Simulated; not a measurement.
# ScF₃: electron bands

ScF₃ (space group Pm3̄m, No. 221), with a = 3.973 Å. These bands were computed with LDA (a plane-wave cutoff of 420 eV and 6 × 6 × 6 k-points). Dots are the computed points. Zero is the top of the valence band.

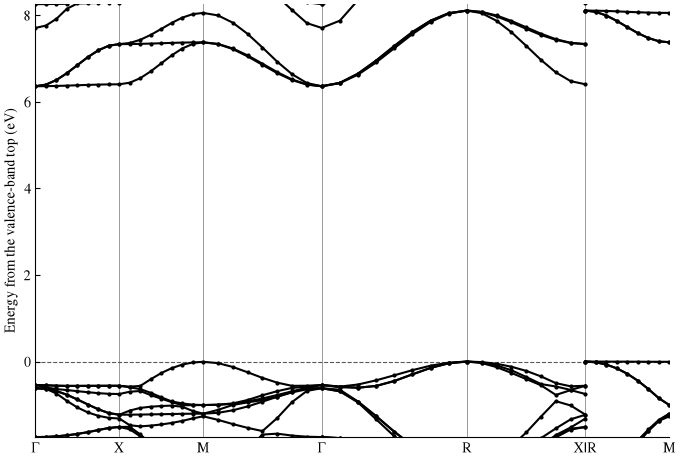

On the lines shown, the highest filled state is at R, the lowest empty one at Γ. That makes an indirect gap of 6.36 eV. Vertical transitions start at 6.91 eV, at Γ. Another maximum, between R and M (about 38 % of the way from R), lies only 2 meV lower. Gaps from LDA tend to fall short of measured ones, often by a third or more.

| point | highest filled (eV) | lowest empty (eV) | difference (eV) |
| --- | --- | --- | --- |
| Γ | −0.54 | 6.36 | 6.91 |
| X | −0.56 | 6.41 | 6.97 |
| M | −0.01 | 7.38 | 7.38 |
| R | 0.00 | 8.11 | 8.11 |

Wall times of the underlying runs (LDA, ScF3, 4 atoms, k-mesh 6×6×6, cutoff 420 eV), all on 2 threads of Arm Neoverse V1, shared host:

| run | dense mesh | wall time |
| --- | --- | --- |
| cell relaxation | – | 2.7 s |
| SCF, dense-mesh levels and bands, from a saved state | 14×14×14 | 4.7 s |
